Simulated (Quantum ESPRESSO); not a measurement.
**LiVS2: which magnetic order is lowest**

Aim: find out which collinear order of LiVS2 costs least.

Method: PBE with U = 3.2 eV on V d (ortho-atomic projectors); plane waves with GBRV 1.5 PBE potentials, no spin-orbit coupling, in Quantum ESPRESSO 7.5.

### 1. Set-up

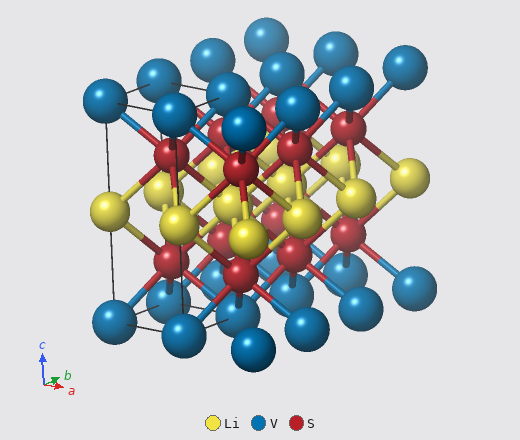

The cell as given, slightly off an axis (lithium yellow, vanadium blue, sulfur red). 2×3×1 cells are drawn. Bonds to atoms that aren't drawn are left out. Some periodic images of atoms are drawn too.

The cell comes from the Crystallography Open Database.

### 2. Start 1: ferro +

The signs are those of the starting moments on the seeded atoms, the atoms that are given a moment.

Input file pw.in:

```
&CONTROL
  calculation = 'scf'
  prefix = 'pwscf'
  outdir = './tmp'
  pseudo_dir = './pseudo'
  disk_io = 'nowf'
/
&SYSTEM
  ibrav = 0
  celldm(1) = 8
  nat = 4
  ntyp = 3
  ecutwfc = 40
  ecutrho = 280
  nbnd = 23
  occupations = 'smearing'
  smearing = 'fd'
  degauss = 0.00367493
  nspin = 2
  starting_magnetization(1) = 0
  starting_magnetization(2) = 0.1538
  starting_magnetization(3) = 0
/
&ELECTRONS
  conv_thr = 8d-09
  electron_maxstep = 150
  mixing_beta = 0.3
/
ATOMIC_SPECIES
Li      6.9400 li_pbe_v1.4.uspp.F.UPF
V      50.9415 v_pbe_v1.4.uspp.F.UPF
S      32.0600 s_pbe_v1.4.uspp.F.UPF
CELL_PARAMETERS alat
   0.7984801523841    0.0000000000000    0.0000000000000
  -0.3992400761920    0.6915040963793    0.0000000000000
   0.0000000000000    0.0000000000000    1.4499159906957
ATOMIC_POSITIONS crystal
Li      0.0000000000    0.0000000000    0.5000000000
V       0.0000000000    0.0000000000    0.0000000000
S       0.3333333333    0.6666666667    0.2350000000
S       0.6666666667    0.3333333333    0.7650000000
K_POINTS automatic
8 8 4 0 0 0
HUBBARD {ortho-atomic}
U V-3d 3.2000
```

Command:

```sh
$ OMP_NUM_THREADS=1 mpirun -n 4 pw.x -nk 4 -in pw.in > pw.out
```

What it wrote:

```text
Program PWSCF v.7.5 starts
     [... lines left out ...]
     number of atoms/cell      =            4
     [... lines left out ...]
     number of electrons       =        28.00
     number of Kohn-Sham states=           23
     kinetic-energy cutoff     =      40.0000  Ry
     charge density cutoff     =     280.0000  Ry
     scf convergence threshold =      8.0E-09
     [... lines left out ...]
     12 Sym. Ops., with inversion, found
     [... lines left out ...]
     number of k points=    35  Fermi-Dirac smearing, width (Ry)=  0.0037
     [... lines left out ...]
     iteration #150     ecut=    40.00 Ry     beta= 0.30
     [... lines left out ...]
     estimated scf accuracy    <       0.00136233 Ry
     total magnetization       =     2.00 Bohr mag/cell
     absolute magnetization    =     2.80 Bohr mag/cell
     [... lines left out ...]
     convergence NOT achieved after 150 iterations: stopping
   JOB DONE.
[key lines of the parts left out:]
total energy              =    -207.86802719 Ry
```

It took 1.7 min on 4 MPI ranks of AMD EPYC 7R43, shared host; peak memory 0.46 GiB.

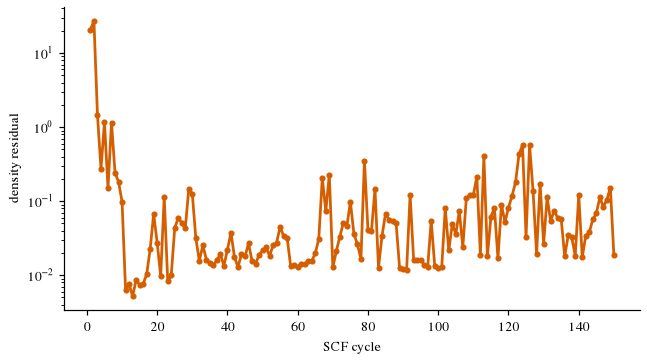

Residual by cycle in this run.

No converged result was reached; the numbers in the log don't describe the system.

After 150 cycles the residual stands at 0.019, against 0.036 at cycle 76 and a least value of 0.0052. The cap of 150 cycles in the input ended the loop.

### 3. Start 2: antiferro q=(0,1/2,0) +−

This order needs a doubled cell of 8 atoms. The wavevector q is in fractions of the reciprocal vectors of the crystal's primitive cell, as the cells of these inputs are built from it; moments change sign between cells as cos(2π q·R).

Input file pw.in:

```
&CONTROL
  calculation = 'scf'
  prefix = 'pwscf'
  outdir = './tmp'
  pseudo_dir = './pseudo'
  disk_io = 'nowf'
/
&SYSTEM
  ibrav = 0
  celldm(1) = 8
  nat = 8
  ntyp = 4
  ecutwfc = 40
  ecutrho = 280
  nbnd = 39
  occupations = 'smearing'
  smearing = 'fd'
  degauss = 0.00367493
  nspin = 2
  starting_magnetization(1) = 0
  starting_magnetization(2) = 0.1538
  starting_magnetization(3) = -0.1538
  starting_magnetization(4) = 0
/
&ELECTRONS
  conv_thr = 1.6d-08
  electron_maxstep = 150
  mixing_beta = 0.3
/
ATOMIC_SPECIES
Li      6.9400 li_pbe_v1.4.uspp.F.UPF
V1     50.9415 v_pbe_v1.4.uspp.F.UPF
V2     50.9415 v_pbe_v1.4.uspp.F.UPF
S      32.0600 s_pbe_v1.4.uspp.F.UPF
CELL_PARAMETERS alat
   0.7984801523841    0.0000000000000    0.0000000000000
  -0.7984801523841    1.3830081927586    0.0000000000000
   0.0000000000000    0.0000000000000    1.4499159906957
ATOMIC_POSITIONS crystal
Li      0.0000000000    0.0000000000    0.5000000000
Li      0.0000000000    0.5000000000    0.5000000000
V1      0.0000000000    0.0000000000    0.0000000000
V2      0.0000000000    0.5000000000    0.0000000000
S       0.3333333333    0.3333333334    0.2350000000
S       0.3333333333    0.8333333333    0.2350000000
S       0.6666666667    0.1666666666    0.7650000000
S       0.6666666667    0.6666666666    0.7650000000
K_POINTS automatic
8 4 4 0 0 0
HUBBARD {ortho-atomic}
U V1-3d 3.2000
U V2-3d 3.2000
```

What it wrote:

```text
[banner, memory and clock lines left out]
Program PWSCF v.7.5 starts

     Message from routine setup:
     using ibrav=0 with symmetry is DISCOURAGED, use correct ibrav instead

     bravais-lattice index     =            0
     lattice parameter (alat)  =       8.0000  a.u.
     unit-cell volume          =     819.7882 (a.u.)^3
     number of atoms/cell      =            8
     number of atomic types    =            4
     number of electrons       =        56.00
     number of Kohn-Sham states=           39
     kinetic-energy cutoff     =      40.0000  Ry
     charge density cutoff     =     280.0000  Ry
     scf convergence threshold =      1.6E-08
     mixing beta               =       0.3000
     number of iterations used =            8  plain     mixing
     Exchange-correlation=  SLA  PW   PBX  PBC
                           (   1   4   3   4   0   0   0)
     Hubbard projectors: ortho-atomic
     Hubbard parameters of DFT+U (Dudarev formulation) in eV:
     U(V1-3d) =  3.2000
     U(V2-3d) =  3.2000

     Internal variables: lda_plus_u =T, lda_plus_u_kind = 0

     Internal variables: orbital_resolved =F, hub_pot_fix =F, apply_U = F

     celldm(1)=   8.000000  celldm(2)=   0.000000  celldm(3)=   0.000000
     celldm(4)=   0.000000  celldm(5)=   0.000000  celldm(6)=   0.000000

     crystal axes: (cart. coord. in units of alat)
               a(1) = (   0.798480   0.000000   0.000000 )
               a(2) = (  -0.798480   1.383008   0.000000 )
               a(3) = (   0.000000   0.000000   1.449916 )

     reciprocal axes: (cart. coord. in units 2 pi/alat)
               b(1) = (  1.252379  0.723062 -0.000000 )
               b(2) = (  0.000000  0.723062  0.000000 )
               b(3) = (  0.000000 -0.000000  0.689695 )

     PseudoPot. # 1 for Li read from file:
     li_pbe_v1.4.uspp.F.UPF
     Pseudo is Ultrasoft, Zval =  3.0

     PseudoPot. # 2 for V  read from file:
     v_pbe_v1.4.uspp.F.UPF
     Pseudo is Ultrasoft + core correction, Zval = 13.0

     PseudoPot. # 3 for V  read from file:
     v_pbe_v1.4.uspp.F.UPF
     Pseudo is Ultrasoft + core correction, Zval = 13.0

     PseudoPot. # 4 for S  read from file:
     s_pbe_v1.4.uspp.F.UPF
     Pseudo is Ultrasoft + core correction, Zval =  6.0

     atomic species   valence    mass     pseudopotential
     Li                3.00     6.94000     Li( 1.00)
     V1               13.00    50.94150     V ( 1.00)
     V2               13.00    50.94150     V ( 1.00)
     S                 6.00    32.06000     S ( 1.00)

     Starting magnetic structure
     atomic species   magnetization
     Li              0.000
     V1              0.154
     V2             -0.154
     S               0.000

      4 Sym. Ops., with inversion, found

   Cartesian axes

     site n.     atom                  positions (alat units)
         1        Li     tau(   1) = (   0.0000000   0.0000000   0.7249580  )
         2        Li     tau(   2) = (  -0.3992401   0.6915041   0.7249580  )
         3        V1     tau(   3) = (   0.0000000   0.0000000   0.0000000  )
         4        V2     tau(   4) = (  -0.3992401   0.6915041   0.0000000  )
         5        S      tau(   5) = (  -0.0000000   0.4610027   0.3407303  )
         6        S      tau(   6) = (  -0.3992401   1.1525068   0.3407303  )
         7        S      tau(   7) = (   0.3992401   0.2305014   1.1091857  )
         8        S      tau(   8) = (   0.0000000   0.9220055   1.1091857  )

     number of k points=    46  Fermi-Dirac smearing, width (Ry)=  0.0037
                       cart. coord. in units 2pi/alat
        k(    1) = (   0.0000000   0.0000000   0.0000000), wk =   0.0078125
        k(    2) = (   0.0000000   0.0000000   0.1724238), wk =   0.0156250
        k(    3) = (   0.0000000   0.0000000  -0.3448476), wk =   0.0078125
        k(    4) = (   0.0000000   0.1807654   0.0000000), wk =   0.0156250
        k(    5) = (   0.0000000   0.1807654   0.1724238), wk =   0.0156250
        [... 41 further k-points ...]

     Dense  grid:    64773 G-vectors     FFT dimensions: (  36,  72,  64)

     Smooth grid:    28039 G-vectors     FFT dimensions: (  25,  54,  48)

     Check: negative core charge=   -0.000001
     Generating pointlists ...
     new r_m :   0.2476 (alat units)  1.9804 (a.u.) for type    1
     new r_m :   0.2365 (alat units)  1.8917 (a.u.) for type    2
     new r_m :   0.2365 (alat units)  1.8917 (a.u.) for type    3
     new r_m :   0.2365 (alat units)  1.8917 (a.u.) for type    4

     Initial potential from superposition of free atoms

     starting charge      55.0959, renormalised to      56.0000

     negative rho (up, down):  1.109E-03 1.109E-03

     STARTING HUBBARD OCCUPATIONS:

     =================== HUBBARD OCCUPATIONS ===================
     ------------------------ ATOM    3 ------------------------
     Tr[ns(  3)] (up, down, total) =   3.00000  0.00000  3.00000
     Atomic magnetic moment for atom   3 =   3.00000
     [... lines left out ...]
     ------------------------ ATOM    4 ------------------------
     Tr[ns(  4)] (up, down, total) =   0.00000  3.00000  3.00000
     Atomic magnetic moment for atom   4 =  -3.00000
     [... lines left out ...]
     Number of occupied Hubbard levels =    6.0000

     Atomic wfc used for Hubbard projectors are orthogonalized

     Starting wfcs are   46 randomized atomic wfcs

     Self-consistent Calculation

     iteration #  1     ecut=    40.00 Ry     beta= 0.30
     Davidson diagonalization with overlap
     ethr =  1.00E-02,  avg # of iterations =  4.9

     =================== HUBBARD OCCUPATIONS ===================
     ------------------------ ATOM    3 ------------------------
     Tr[ns(  3)] (up, down, total) =   2.16660  0.46195  2.62856
     Atomic magnetic moment for atom   3 =   1.70465
     [... lines left out ...]
     ------------------------ ATOM    4 ------------------------
     Tr[ns(  4)] (up, down, total) =   0.46165  2.17152  2.63317
     Atomic magnetic moment for atom   4 =  -1.70986
     [... lines left out ...]
     Number of occupied Hubbard levels =    5.2617

     negative rho (up, down):  1.316E-03 1.315E-03

     total energy              =    -414.82816860 Ry
     estimated scf accuracy    <       2.97050661 Ry

     total magnetization       =    -0.01 Bohr mag/cell
     absolute magnetization    =     3.51 Bohr mag/cell

     iteration #  2     ecut=    40.00 Ry     beta= 0.30
     Davidson diagonalization with overlap
     ethr =  5.30E-03,  avg # of iterations =  2.9

     negative rho (up, down):  1.185E-03 1.185E-03

     total energy              =    -415.26130559 Ry
     estimated scf accuracy    <       3.33796932 Ry

     total magnetization       =     0.01 Bohr mag/cell
     absolute magnetization    =     5.70 Bohr mag/cell

     [... further iterations left out ...]

     iteration # 31     ecut=    40.00 Ry     beta= 0.30
     Davidson diagonalization with overlap
     ethr =  1.31E-10,  avg # of iterations =  2.4

     negative rho (up, down):  1.362E-03 1.362E-03

     total energy              =    -415.78539873 Ry
     estimated scf accuracy    <       0.00000008 Ry

     total magnetization       =     0.00 Bohr mag/cell
     absolute magnetization    =     4.42 Bohr mag/cell

     iteration # 32     ecut=    40.00 Ry     beta= 0.30
     Davidson diagonalization with overlap
     ethr =  1.31E-10,  avg # of iterations =  2.2

     negative rho (up, down):  1.362E-03 1.362E-03

     Magnetic moment per site  (integrated on atomic sphere of radius R)
     atom   1 (R=0.248)  charge=  2.3690  magn= -0.0009
     atom   2 (R=0.248)  charge=  2.3690  magn=  0.0009
     atom   3 (R=0.236)  charge= 10.7739  magn=  1.7275
     atom   4 (R=0.236)  charge= 10.7738  magn= -1.7275
     atom   5 (R=0.236)  charge=  4.2651  magn=  0.0221
     atom   6 (R=0.236)  charge=  4.2651  magn= -0.0221
     atom   7 (R=0.236)  charge=  4.2651  magn= -0.0221
     atom   8 (R=0.236)  charge=  4.2651  magn=  0.0221

     End of self-consistent calculation

     =================== HUBBARD OCCUPATIONS ===================
     ------------------------ ATOM    3 ------------------------
     Tr[ns(  3)] (up, down, total) =   2.83107  0.78140  3.61247
     Atomic magnetic moment for atom   3 =   2.04967
     [... lines left out ...]
     ------------------------ ATOM    4 ------------------------
     Tr[ns(  4)] (up, down, total) =   0.78138  2.83103  3.61241
     Atomic magnetic moment for atom   4 =  -2.04965
     [... lines left out ...]
     Number of occupied Hubbard levels =    7.2249

     [... lines left out ...]
     the Fermi energy is     8.7676 ev

!    total energy              =    -415.78539924 Ry
     estimated scf accuracy    <       0.00000001 Ry
     smearing contrib. (-TS)   =      -0.00000338 Ry
     internal energy E=F+TS    =    -415.78539587 Ry

     The total energy is F=E-TS. E is the sum of the following terms:
     one-electron contribution =    -210.86453184 Ry
     hartree contribution      =     123.38736418 Ry
     xc contribution           =     -80.43506082 Ry
     ewald contribution        =    -248.17229639 Ry
     Hubbard energy            =       0.29912901 Ry

     total magnetization       =     0.00 Bohr mag/cell
     absolute magnetization    =     4.42 Bohr mag/cell

     convergence has been achieved in  32 iterations
```

It took 2.2 min on 4 MPI ranks; peak memory 0.91 GiB; 8.7 min of CPU time.

Spin moment in the atom's sphere by atom:

```
atom  spin moment in the atom's sphere (μB)
 Li1                                   0.00
 Li2                                   0.00
  V3                                   1.73
  V4                                  -1.73
  S5                                   0.02
  S6                                  -0.02
  S7                                  -0.02
  S8                                   0.02
```

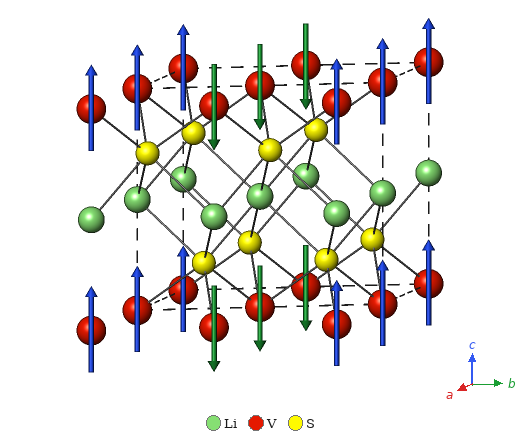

Spin moment in the atom's sphere as arrows, the longest 1.73 μB. Up and down stand for the sign. Arrows give size and sign along the axis of quantisation, drawn up and down the page. The two directions have two colours. Bonds to atoms that aren't drawn are left out. 2×1×1 cells are drawn. Some periodic images of atoms are drawn too.

Read from the output:

| Property | Result |
| --- | --- |
| smearing term TS | 4.60e-5 eV |
| magnetization | 0 μB |
| absolute magnetization | 4.418 μB |
| final state | antiferromagnetic |

(Part 1 of 2 ends here.)

[Logs and program files are shortened in this print: banners, set-up blocks, solver, clock and traceback lines can be left out without a mark of their own.]

[Logs are printed without paths, hosts, clocks, repeated set-up lines and the standing remarks that a program may print on its own settings, such as how far it seeks lower states.]

[Hosts, paths, dates, database ids (printed as entryN), source tags and the programs' standing remarks are cut or masked in the printed files.]

[Where a cell is said to come from a database of computed structures, the database is the Materials Project.]
